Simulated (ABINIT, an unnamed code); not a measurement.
# How the form of the self-energy moves the gap of CsI (Pm-3m)

Wanted: the gap of CsI (Pm-3m) under several approximations, with cost.

Calculated with ABINIT 10.8.3; PBE and many-body steps on it, plane waves.

### 1. The starting structure

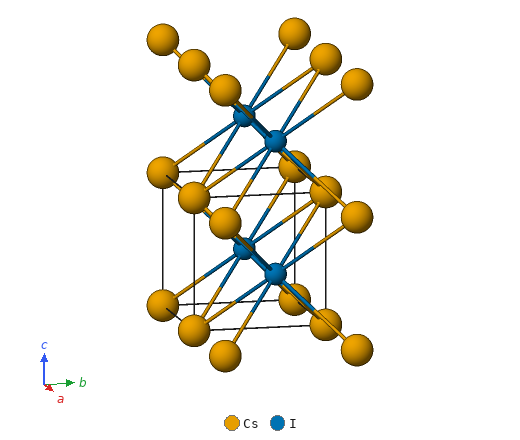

The starting structure, seen slightly off an axis (caesium orange, iodine blue). 2×1×2 cells are drawn. Some periodic images of atoms are drawn too.

The cell and positions come from the Crystallography Open Database and are kept as given unless a step says otherwise. Spin-orbit coupling is left out unless a step names it.

### 2. Empty states on the mesh, 4×4×4 mesh, 511 bands

This step: ABINIT 10.8.3; DFT, PBE, plane waves, norm-conserving pseudopotentials.

The sums over transitions need many empty states on a uniform mesh; this step solves for them.

run.abi

```
acell 3*1.0 Angstrom
rprim 
  4.566700000000 0.000000000000 0.000000000000
  0.000000000000 4.566700000000 0.000000000000
  0.000000000000 0.000000000000 4.566700000000
ntypat 2
znucl 55 53
natom 2
typat 1 2
xred 
  0.000000000000 0.000000000000 0.000000000000
  0.500000000000 0.500000000000 0.500000000000
pp_dirpath "pseudos"
pseudos "Cs.upf, I.upf"
ecut 31
ngkpt 4 4 4
nshiftk 1
shiftk 0 0 0
kptopt 1
chksymbreak 0
iscf -2
irdden 1
istwfk *1
nband 511
nbdbuf 46
tolwfr 1e-09
nstep 60
prtvol 0
indata_prefix "in"
outdata_prefix "out"
tmpdata_prefix "tmp"
```

Command:

```
$ OMP_NUM_THREADS=1 mpirun -n 4 abinit run.abi > log
```

Numbers of over 12 decimals in the logs are rounded to 6 here.

The program printed:

```text
.Version 10.8.3 of ABINIT. v10.8.2 released Aug 2026.

 Symmetries : space group Pm -3 m (#221); Bravais cP (primitive cubic)
[... echo of the input left out ...]
== DATASET  1 ==================================================================
-   mpi_nproc: 4, omp_nthreads: 1 (-1 if OMP is not activated)

--- !DatasetInfo
iteration_state: {dtset: 1, }
dimensions: {natom: 2, nkpt: 10, mband: 511, nsppol: 1, nspinor: 1, nspden: 1, mpw: 5400, }
cutoff_energies: {ecut:  31.0, pawecutdg:  -1.0, }
[...]
6.14697    6.15650    6.15651    6.15652    6.15961    6.21834    6.21841    6.21864
   6.24339    6.26162    6.26261    6.28671    6.28677    6.28831    6.28976    6.29014
   6.29057    6.29134    6.29573    6.30653    6.32815    6.33084    6.34111
 prteigrs : prtvol=0 or 1, do not print more k-points.

== END DATASET(S) ==============================================================
================================================================================

 -outvars: echo values of variables after computation  --------
            nband         511
             nkpt          10
          spgroup         221
 [... the other variables as echoed above ...]

 Calculation completed.
```

It took 16 min on 4 MPI ranks of Intel Xeon 6975P-C (Granite Rapids), shared host; peak memory 0.77 GiB; 55 min of CPU time.

This step gave:

| Property | Result |
| --- | --- |
| gap | 3.883 eV |
| k of the valence top | 0.5, 0.5, 0 |
| k of the conduction bottom | 0, 0, 0 |
| least direct gap | 3.969 eV |
| k points computed | 10 |
| lowest point of the top converged band, above the valence top | 153.3272 eV |

On this mesh the gap is 3.883 eV.

The density comes from a self-consistent run that is not shown.

### 3. Screening, 4×4×4 mesh, 194 bands, screening to 212.2 eV

The RPA dielectric matrix is built and inverted for each q.

This step: RPA screening on PBE, plane waves, norm-conserving pseudopotentials.

Changes to run.abi since step 2:

```diff
@@ -20,10 +20,11 @@
 chksymbreak 0
-iscf -2
-irdden 1
 istwfk *1
-nband 511
-nbdbuf 46
-tolwfr 1e-09
-nstep 60
-prtvol 0
+occopt 1
+irdwfk 1
+optdriver 3
+nband 194
+ecuteps 7.8
+inclvkb 2
+awtr 1
+symchi 1
 indata_prefix "in"
```

The program printed:

```text
.Version 10.8.3 of ABINIT. v10.8.2 released Aug 2026.

 Symmetries : space group Pm -3 m (#221); Bravais cP (primitive cubic)
[... echo of the input left out ...]
== DATASET  1 ==================================================================
-   mpi_nproc: 4, omp_nthreads: 1 (-1 if OMP is not activated)

--- !DatasetInfo
iteration_state: {dtset: 1, }
dimensions: {natom: 2, nkpt: 10, mband: 194, nsppol: 1, nspinor: 1, nspden: 1, mpw: 5400, }
cutoff_energies: {ecut:  31.0, pawecutdg:  -1.0, }
electrons: {nelect:   1.60000000E+01, charge:   0.00000000E+00, occopt:   1.00000000E+00, tsmear:   1.00000000E-02, }

 SCREENING: Calculation of the susceptibility and dielectric matrices

 Based on a program developped by R.W. Godby, V. Olevano, G. Onida, and L. Reining.
 Incorporated in ABINIT by V. Olevano, G.-M. Rignanese, and M. Torrent.
.Using double precision arithmetic ; gwpc =  8

[... cell and pseudopotentials left out ...]
--------------------------------------------------------------------------------

 ==== K-mesh for the wavefunctions ====
 Number of points in the irreducible wedge :    10
[... list of points left out ...]
 Together with 48 symmetry operations and time-reversal symmetry
 yields    64 points in the full Brillouin Zone.

 ==== Q-mesh for the screening function ====
 Number of points in the irreducible wedge :    10
[... list of points left out ...]
 Together with 48 symmetry operations and time-reversal symmetry
 yields    64 points in the full Brillouin Zone.

 setmesh: FFT mesh size selected  =    36x   36x   36
          total number of points  =        46656

 vcoul_init : cutoff-mode = AUXILIARY_FUNCTION
 q-points for optical limit:   1
     1)      0.000010    0.000020    0.000030

- screening: taking advantage of time-reversal symmetry
- Maximum band index for partially occupied states nbvw = 8
- Remaining bands to be divided among processors   nbcw = 186
- Number of bands treated by each node ~46

 Number of electrons calculated from density =   16.0000; Expected =   16.0000
 average of density, n =  0.024895
 r_s =    2.1245
 omega_plasma =   15.2200 [eV]

 calculating chi0 at frequencies [eV] :
  1    0.000000E+00    0.000000E+00
  2    0.000000E+00    1.521996E+01

--------------------------------------------------------------------------------
  q-point number  1        q = ( 0.000000, 0.000000, 0.000000) [r.l.u.]
--------------------------------------------------------------------------------
[... chi0 elements left out ...]
 For q-point:  0.000010 0.000020 0.000030
  dielectric constant =   3.1232
  dielectric constant without local fields =   3.8026

  Average fulfillment of the sum rule on Im[epsilon] for q-point    1 :     96.94  [%]
[... wings left out ...]
  q-point number  2        q = ( 0.250000, 0.000000, 0.000000) [r.l.u.]
--------------------------------------------------------------------------------
[... chi0 elements left out ...]
  Average fulfillment of the sum rule on Im[epsilon] for q-point    2 :    105.70  [%]

 [... 8 further q-points ...]
```

It took 3.5 min on 4 MPI ranks; peak memory 2.3 GiB.

This step gave:

```
ε∞ with local fields, on this mesh, along the program's q direction : 3.123
the same without local fields                                       : 3.803
plasma frequency                                                    : 15.22 eV
plane waves in the screening matrix                                 : 691
```

Local fields lower ε∞ by 18 %.

### 4. G0W0, Godby-Needs plasmon pole

The self-energy is evaluated for the states that the input lists, and the levels follow from it, in one-shot runs by the linearised quasiparticle equation.

This step: G0W0 on PBE, plane waves, norm-conserving pseudopotentials.

Changes to run.abi since step 3:

```diff
@@ -23,8 +23,17 @@
 irdwfk 1
-optdriver 3
+optdriver 4
 nband 194
+gwcalctyp 0
+ecutsigx 31
+symsigma 1
+nkptgw 2
+kptgw 
+  0.5000000000 0.5000000000 0.0000000000
+  0.0000000000 0.0000000000 0.0000000000
+bdgw 
+  6 10
+  6 11
 ecuteps 7.8
-inclvkb 2
-awtr 1
-symchi 1
+irdscr 1
+ppmodel 1
 indata_prefix "in"
```

The program printed:

```text
.Version 10.8.3 of ABINIT. v10.8.2 released Aug 2026.

 Symmetries : space group Pm -3 m (#221); Bravais cP (primitive cubic)
[... echo of the input left out ...]
== DATASET  1 ==================================================================
-   mpi_nproc: 4, omp_nthreads: 1 (-1 if OMP is not activated)

--- !DatasetInfo
iteration_state: {dtset: 1, }
dimensions: {natom: 2, nkpt: 10, mband: 194, nsppol: 1, nspinor: 1, nspden: 1, mpw: 5400, }
cutoff_energies: {ecut:  31.0, pawecutdg:  -1.0, }
electrons: {nelect:   1.60000000E+01, charge:   0.00000000E+00, occopt:   1.00000000E+00, tsmear:   1.00000000E-02, }

 SIGMA: Calculation of the GW corrections

 Based on a program developped by R.W. Godby, V. Olevano, G. Onida, and L. Reining.
 Incorporated in ABINIT by V. Olevano, G.-M. Rignanese, and M. Torrent.
.Using double precision arithmetic ; gwpc =  8

[... cell and pseudopotentials left out ...]
--------------------------------------------------------------------------------

 ==== K-mesh for the wavefunctions ====
 Number of points in the irreducible wedge :    10
[... list of points left out ...]
 Together with 48 symmetry operations and time-reversal symmetry
 yields    64 points in the full Brillouin Zone.

 ==== Q-mesh for screening function ====
 Number of points in the irreducible wedge :    10
[... list of points left out ...]
 Together with 48 symmetry operations and time-reversal symmetry
 yields    64 points in the full Brillouin Zone.

 vcoul_init : cutoff-mode = AUXILIARY_FUNCTION
 q-points for optical limit:   1
     1)      0.000010    0.000020    0.000030
 setmesh: FFT mesh size selected  =    45x   45x   45
          total number of points  =        91125

 Number of electrons calculated from density =   16.0000; Expected =   16.0000
 average of density, n =  0.024895
 r_s =    2.1245
 omega_plasma =   15.2200 [eV]

 === KS Band Gaps ===
  >>>> For spin  1
   Minimum direct gap =   3.9685 [eV], located at k-point      :   0.0000  0.0000  0.0000
   Fundamental gap    =   3.8826 [eV], Top of valence bands at :   0.5000  0.5000  0.0000
                                       Bottom of conduction at :   0.0000  0.0000  0.0000
 SIGMA fundamental parameters:
 PLASMON POLE MODEL  1
 number of plane-waves for SigmaX                 5257
 number of plane-waves for SigmaC and W            691
 number of plane-waves for wavefunctions          5257
 number of bands                                   194
 number of independent spin polarizations            1
 number of spinorial components                      1
 number of k-points in IBZ                          10
 number of q-points in IBZ                          10
 number of symmetry operations                      48
 number of k-points in BZ                           64
 number of q-points in BZ                           64
 number of frequencies for dSigma/dE                 9
 frequency step for dSigma/dE [eV]                0.25
 number of omega for Sigma on real axis              0
 max omega for Sigma on real axis  [eV]           0.00
 zcut for avoiding poles [eV]                     0.10

 EPSILON^-1 parameters (SCR file):
 dimension of the eps^-1 matrix on file            691
 dimension of the eps^-1 matrix used               691
 number of plane-waves for wavefunctions          5257
 number of bands                                   194
 number of q-points in IBZ                          10
 number of frequencies                               2
 number of real frequencies                          1
 number of imag frequencies                          1

 matrix elements of self-energy operator (all in [eV])

 Perturbative Calculation

--- !SelfEnergy_ee
iteration_state: {dtset: 1, }
kpoint     : [   0.500,    0.500,    0.000, ]
spin       : 1
KS_gap     :    4.255
QP_gap     :    6.067
Delta_QP_KS:    1.812
data: !SigmaeeData |
     Band     E0 <VxcDFT>   SigX SigC(E0)      Z dSigC/dE  Sig(E)    E-E0       E
        6   0.521 -10.693 -14.016   1.498   0.796  -0.256 -12.146  -1.453  -0.932
        7   0.521 -10.693 -14.016   1.498   0.796  -0.256 -12.146  -1.453  -0.932
        8   1.377 -11.175 -14.175   1.330   0.801  -0.249 -12.512  -1.337   0.039
        9   5.632  -6.875  -3.183  -3.127   0.841  -0.189  -6.400   0.475   6.107
       10   6.310  -7.494  -3.617  -3.161   0.838  -0.193  -6.894   0.600   6.910

--- !SelfEnergy_ee
iteration_state: {dtset: 1, }
kpoint     : [   0.000,    0.000,    0.000, ]
spin       : 1
KS_gap     :    3.968
QP_gap     :    5.758
Delta_QP_KS:    1.790
data: !SigmaeeData |
     Band     E0 <VxcDFT>   SigX SigC(E0)      Z dSigC/dE  Sig(E)    E-E0       E
        6   1.291 -11.162 -14.184   1.337   0.801  -0.249 -12.512  -1.350  -0.059
        7   1.291 -11.162 -14.184   1.337   0.801  -0.249 -12.512  -1.350  -0.059
        8   1.291 -11.162 -14.184   1.337   0.801  -0.249 -12.512  -1.350  -0.059
        9   5.259  -6.867  -3.168  -3.178   0.844  -0.185  -6.428   0.440   5.699
       10   5.570  -6.929  -3.251  -3.081   0.840  -0.191  -6.428   0.501   6.071
       11   5.570  -6.929  -3.251  -3.081   0.840  -0.191  -6.428   0.501   6.071

== END DATASET(S) ==============================================================
================================================================================

 -outvars: echo values of variables after computation  --------
           etotal      0.0000000000E+00
            nband         194
             nkpt          10
          spgroup         221
 [... the other variables as echoed above ...]

 Calculation completed.
```

Elapsed: 5.1 min, on 4 MPI ranks; peak memory 3.2 GiB.

Numbers from this step:

| Property | Result |
| --- | --- |
| G0W0 gap on the points computed | 5.66 eV |
| starting gap on the mesh | 3.883 eV |
| k of the valence top | 0.5, 0.5, 0 |
| k of the conduction bottom | 0, 0, 0 |
| Z at the valence top | 0.801 |
| Z at the conduction bottom | 0.844 |
| least direct G0W0 gap on the computed points | 5.758 eV |

The gap on the mesh goes from 3.88 eV to 5.66 eV, a correction of +1.78 eV.

### 5. G0W0, von der Linden-Horsch plasmon pole

Changes to run.abi since step 4:

```diff
@@ -37,3 +37,3 @@
 irdscr 1
-ppmodel 1
+ppmodel 3
 indata_prefix "in"
```

The program printed:

```text
.Version 10.8.3 of ABINIT. v10.8.2 released Aug 2026.

 Symmetries : space group Pm -3 m (#221); Bravais cP (primitive cubic)
[... echo of the input left out ...]
== DATASET  1 ==================================================================
-   mpi_nproc: 4, omp_nthreads: 1 (-1 if OMP is not activated)

--- !DatasetInfo
iteration_state: {dtset: 1, }
dimensions: {natom: 2, nkpt: 10, mband: 194, nsppol: 1, nspinor: 1, nspden: 1, mpw: 5400, }
cutoff_energies: {ecut:  31.0, pawecutdg:  -1.0, }
electrons: {nelect:   1.60000000E+01, charge:   0.00000000E+00, occopt:   1.00000000E+00, tsmear:   1.00000000E-02, }

 SIGMA: Calculation of the GW corrections

 Based on a program developped by R.W. Godby, V. Olevano, G. Onida, and L. Reining.
 Incorporated in ABINIT by V. Olevano, G.-M. Rignanese, and M. Torrent.
.Using double precision arithmetic ; gwpc =  8

[... cell and pseudopotentials left out ...]
--------------------------------------------------------------------------------

 ==== K-mesh for the wavefunctions ====
 Number of points in the irreducible wedge :    10
[... list of points left out ...]
 Together with 48 symmetry operations and time-reversal symmetry
 yields    64 points in the full Brillouin Zone.

 ==== Q-mesh for screening function ====
 Number of points in the irreducible wedge :    10
[... list of points left out ...]
 Together with 48 symmetry operations and time-reversal symmetry
 yields    64 points in the full Brillouin Zone.

 vcoul_init : cutoff-mode = AUXILIARY_FUNCTION
 q-points for optical limit:   1
     1)      0.000010    0.000020    0.000030
 setmesh: FFT mesh size selected  =    45x   45x   45
          total number of points  =        91125

 Number of electrons calculated from density =   16.0000; Expected =   16.0000
[...]
number of omega for Sigma on real axis              0
 max omega for Sigma on real axis  [eV]           0.00
 zcut for avoiding poles [eV]                     0.10

 EPSILON^-1 parameters (SCR file):
 dimension of the eps^-1 matrix on file            691
 dimension of the eps^-1 matrix used               691
 number of plane-waves for wavefunctions          5257
 number of bands                                   194
 number of q-points in IBZ                          10
 number of frequencies                               2
 number of real frequencies                          1
 number of imag frequencies                          1

 matrix elements of self-energy operator (all in [eV])

 Perturbative Calculation

--- !SelfEnergy_ee
iteration_state: {dtset: 1, }
kpoint     : [   0.500,    0.500,    0.000, ]
spin       : 1
KS_gap     :    4.255
QP_gap     :    6.157
Delta_QP_KS:    1.902
data: !SigmaeeData |
     Band     E0 <VxcDFT>   SigX SigC(E0)      Z dSigC/dE  Sig(E)    E-E0       E
        6   0.521 -10.693 -14.016   1.153   0.842  -0.187 -12.521  -1.828  -1.307
        7   0.521 -10.693 -14.016   1.153   0.842  -0.187 -12.521  -1.828  -1.307
        8   1.377 -11.175 -14.175   1.019   0.842  -0.188 -12.842  -1.667  -0.290
[...]
--- !SelfEnergy_ee
iteration_state: {dtset: 1, }
kpoint     : [   0.000,    0.000,    0.000, ]
spin       : 1
KS_gap     :    3.968
QP_gap     :    5.856
Delta_QP_KS:    1.888
data: !SigmaeeData |
     Band     E0 <VxcDFT>   SigX SigC(E0)      Z dSigC/dE  Sig(E)    E-E0       E
[...]
10   5.570  -6.929  -3.251  -3.388   0.874  -0.145  -6.676   0.253   5.823
       11   5.570  -6.929  -3.251  -3.388   0.874  -0.145  -6.676   0.253   5.823

== END DATASET(S) ==============================================================
================================================================================

 -outvars: echo values of variables after computation  --------
           etotal      0.0000000000E+00
            nband         194
             nkpt          10
          spgroup         221
 [... the other variables as echoed above ...]

 Calculation completed.
```

It took 87 s on 4 MPI ranks; peak memory 2.7 GiB.

Numbers from this step:

- G0W0 gap on the points computed: 5.755 eV
- starting gap on the mesh: 3.883 eV
- k of the valence top: 0.5, 0.5, 0
- k of the conduction bottom: 0, 0, 0
- Z at the valence top: 0.842
- Z at the conduction bottom: 0.875
- least direct G0W0 gap on the computed points: 5.856 eV

Against G0W0 in ABINIT (4×4×4 mesh, 194 bands, screening to 212.2 eV, Godby-Needs plasmon pole), the gap moves by +0.095 eV.

(Continued in part 2 of 2.)

[Paths, hosts, dates, memory and timing lines, banners, echoed tables and standing remarks are left out of the program output.]

[Logs are printed without paths, hosts, clocks, repeated set-up lines and the standing remarks that a program may print on its own settings, such as how far it seeks lower states.]

[Runs of the session that timed out or met a known fault of the program may be left out.]

[Hosts, paths, dates, database ids (printed as entryN), source tags and the programs' standing remarks are cut or masked in the printed files.]

[G0W0 gaps are taken among the corrected bands and points alone; a level outside them can change the order at an edge.]

[Where the unnamed code stands beside ABINIT at settings called matched, ABINIT's density can come from a denser mesh and the files from another edition; pairs whose starting gaps differed by over 0.03 eV were left out, so agreement reads better than it is.]
